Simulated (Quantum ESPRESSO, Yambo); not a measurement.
Two runs on WS2 (Tungstenite).

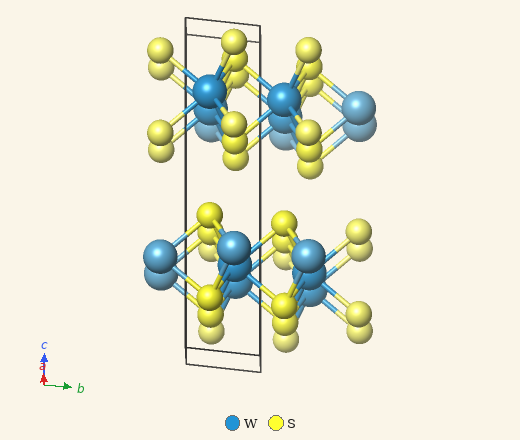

The structure (tungsten blue, sulfur yellow). 2×2×1 cells are drawn. Some periodic images of atoms are drawn too.

The database entry behind the starting cell differs from later determinations by our own check (an axis about 1.4 % long against later determinations), so it need not match the best structure at ambient conditions.

Symmetry: P6_3/mmc, No. 194, hexagonal system. Conventional cell: a = 3.180 Å, b = 3.180 Å, c = 12.500 Å, α = 90.00°, β = 90.00°, γ = 120.00°. Nearest to W lie 6 S at 2.41 Å. S has 3 W at 2.41 Å nearest. Farther neighbours and most contacts between anions are not listed.

```
W S
1.0
     3.18000    0.00000    0.00000
    -1.59000    2.75396    0.00000
     0.00000    0.00000   12.50000
W S
2 4
Direct
  0.33333 0.66667 0.25000
  0.66667 0.33333 0.75000
  0.33333 0.66667 0.62500
  0.66667 0.33333 0.12500
  0.33333 0.66667 0.87500
  0.66667 0.33333 0.37500
```

The cell and positions come from the Crystallography Open Database and are kept as given unless a step says otherwise. Spin-orbit coupling is left out unless a run names it.

The first (Yambo, G0W0 on PBE, norm-conserving files, 6×6×2 mesh, 101 bands, screening to 74.8 eV, Godby-Needs plasmon pole) moved the gap on the mesh from 1.05 eV to 1.40 eV.

What gap does the second give (Yambo, evGW on PBE, norm-conserving files, 6×6×2 mesh, 101 bands, screening to 74.8 eV, Godby-Needs plasmon pole, carried to self-consistency)?

1.60 eV, that is +0.21 eV from the first. Updating W too weakens the screening and widens the gap further.

The many-body steps are scalar-relativistic: spin-orbit coupling is not in them.

Measured cost of this study's runs, whether or not they are used above (PBE, WS2, 6 atoms, k-mesh 6×6×2, cutoff 62 Ry), on shared hosts:

| program | run | bands | screening cutoff | frequencies | hardware | runs | wall time |
| --- | --- | --- | --- | --- | --- | --- | --- |
| Quantum ESPRESSO's pw.x | SCF | – | – | – | 8 MPI ranks of AMD EPYC 7R43 (Zen 3) | 1 | 20 s |
| Quantum ESPRESSO's pw.x | states at fixed density | 101 | – | – | 8 MPI ranks of AMD EPYC 7R43 (Zen 3) | 1 | 16 s |

Each time is that of one step. Some steps read the files of earlier runs, which need not all be listed here.

[Paths, hosts, dates, memory and timing lines, banners, echoed tables and standing remarks are left out of the program output.]

[Logs are printed without paths, hosts, clocks, repeated set-up lines and the standing remarks that a program may print on its own settings, such as how far it seeks lower states.]

[Runs of the session that timed out or met a known fault of the program may be left out.]

[Hosts, paths, dates, database ids (printed as entryN), source tags and the programs' standing remarks are cut or masked in the printed files.]

[This study's Quantum ESPRESSO runs used version 7.5.]
